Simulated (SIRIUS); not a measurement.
Input

```
{
  "control": {
    "processing_unit": "cpu",
    "std_evp_solver_name": "lapack",
    "gen_evp_solver_name": "lapack",
    "verbosity": 2,
    "print_forces": true,
    "ortho_rf": true,
    "use_second_variation": true,
    "rmt_max": 3.0,
    "num_bands_to_print": 24,
    "save_wf": true
  },
  "parameters": {
    "electronic_structure_method": "full_potential_lapwlo",
    "xc_functionals": ["XC_LDA_X", "XC_LDA_C_PW"],
    "core_relativity": "dirac",
    "valence_relativity": "iora",
    "num_fv_states": 29,
    "smearing": "fermi_dirac",
    "smearing_width": 0.0018374661,
    "pw_cutoff": 20,
    "gk_cutoff": 3.41,
    "lmax_apw": 10,
    "lmax_rho": 8,
    "lmax_pot": 8,
    "num_mag_dims": 0,
    "auto_rmt": 0,
    "ngridk": [10, 10, 3],
    "shiftk": [0, 0, 0],
    "num_dft_iter": 80,
    "energy_tol": 1e-07,
    "density_tol": 1e-05,
    "use_symmetry": true
  },
  "settings": {"tol_ne": 1e-10},
  "iterative_solver": {"type": "exact"},
  "mixer": {"type": "anderson", "beta": 0.5, "max_history": 8},
  "unit_cell": {
    "lattice_vectors": [[6.0033313985, 0.0, 0.0], [-3.0016656993, 5.1990374984, 0.0], [0.0, 0.0, 19.4998231167]],
    "atom_types": ["Mg"],
    "atom_files": {"Mg": "Mg.json"},
    "atoms": {
      "Mg": [[0.6666666667, 0.3333333333, 0.75], [0.0, 0.0, 0.5], [0.3333333333, 0.6666666667, 0.25], [0.0, 0.0, 0.0]]
    }
  }
}
```

Run with:

```sh
OMP_NUM_THREADS=1 sirius.scf --input=sirius_start.json --output=start.json
OMP_NUM_THREADS=1 sirius.scf --input=sirius.json --output=output.json --task=1
```

Below, planes, directions and counts refer to the conventional cell (a = 3.18 Å, b = 3.18 Å, c = 10.32 Å, α = 90.00°, β = 90.00°, γ = 120.00°).

Space group P6₃/mmc; a structure from a database of computed crystals, not necessarily the ambient phase.

Level of theory: Kohn-Sham DFT of a periodic cell, LDA, all-electron FP-LAPW (SIRIUS).

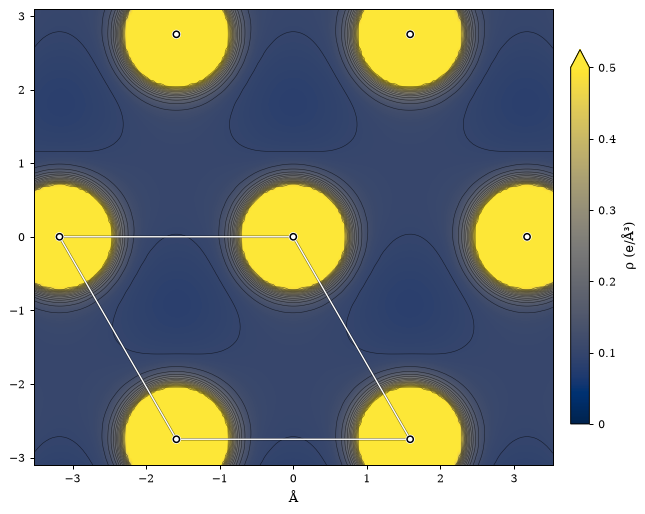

Mg. Total electron density on the (001) plane of the conventional cell. Circles mark the nuclei in the plane (Mg).

**Read the bonding off the picture.**

The section cuts through Mg sites.
Mg–Mg (3.18 Å): the density is about 0.1 e/Å³ at the midpoint.
Between the atoms the lowest density in this plane is 0.08 e/Å³.

Run time: the LDA single point behind this (4 atoms in its input) needed 83 s of wall time on one thread of Arm Neoverse V2. The host was shared with other jobs, which can slow a run.
